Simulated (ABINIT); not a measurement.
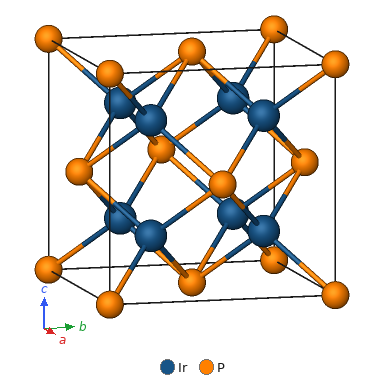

System: PIr₂, space group Fm-3m (No. 225). The picture shows the conventional cell.

Input file:
```
# Datasets: one volume each
ndtset 7
getwfk -1
scalecart1 3*0.9795861087
scalecart2 3*0.9864848297
scalecart3 3*0.9932883884
scalecart4 3*1.0000000000
scalecart5 3*1.0066227096
scalecart6 3*1.0131594038
scalecart7 3*1.0196128224

# Pseudopotentials
pp_dirpath "./"
pseudos "Ir.GGA_PBE-JTH.xml, P.GGA_PBE-JTH.xml"

# Structure
acell 3*1.0 Angstrom
rprim
     0.0000000000     2.7675000000     2.7675000000
     2.7675000000     0.0000000000     2.7675000000
     2.7675000000     2.7675000000     0.0000000000
ntypat 2
znucl 77 15
natom 3
typat 1 1 2
xred
     0.7500000000     0.7500000000     0.7500000000
     0.2500000000     0.2500000000     0.2500000000
     0.0000000000     0.0000000000     0.0000000000

# Plane-wave basis
ecut 544.227725 eV
pawecutdg 40.0

# k points
kptopt 1
ngkpt 8 8 8
nshiftk 1
shiftk 0.0 0.0 0.0

# Exchange and correlation
ixc 11
vdw_xc 6

# Bands and occupations
nband 22
occopt 3
tsmear 0.05 eV

# SCF cycle
nstep 100
tolvrs 1.0e-9

# Output
iomode 3
prtwf 1
prtden 0
prteig 0
prtebands 0
enunit 2
```

Launched with:
```bash
abinit run.abi > log 2>&1
```

Method: plane-wave DFT, no spin polarisation; energies at scaled volumes of the given cell, shape and fractions fixed, counted from the fit's minimum, third-order Birch-Murnaghan fit (ABINIT 10.8.3). Level: PBE with D3.

```
         setting                      value
          k mesh                      8×8×8
     occupations                Fermi–Dirac
  smearing width                    0.05 eV
      potentials           JTH PAW PBE v2.0
     wave cutoff                   544.2 eV
program settings  ecut fine grid 1088.46 eV
```

Predict the energy and pressure against volume. The volume takes the values 13.28, 13.57, 13.85, 14.13, 14.41, 14.70, 14.98 Å³/atom.

A third-order Birch–Murnaghan fit gives V0 = 14.19 Å³/atom, B0 = 307 GPa and B′ = 4.9. The energy is 63.62 meV/atom at volume 13.28 Å³/atom and 37.40 meV/atom at 14.98 Å³/atom; the lowest computed point is at volume 14.13 Å³/atom (0.24 meV/atom), and no other minimum shows. The pressure falls from 23.55 GPa at volume 13.28 Å³/atom to −14.68 GPa at 14.98 Å³/atom, and changes sign near 14.18 Å³/atom.

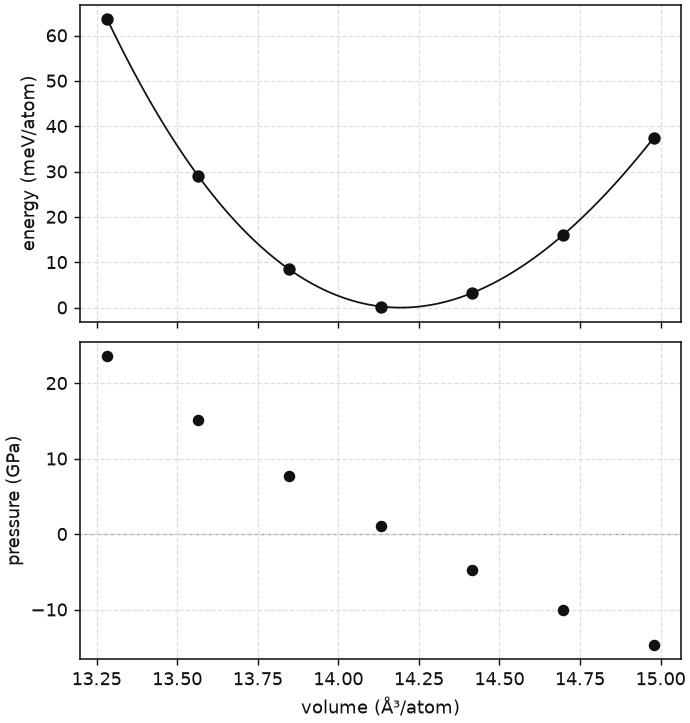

Limits of the calculation: pressures at fixed basis lie under the slope of the energies.

Timing: the PBE+D3 equation of state behind this (3 atoms in its input) needed 3.1 min of wall time on one thread of Arm Neoverse V1. The host was shared with other jobs, which can slow a run.
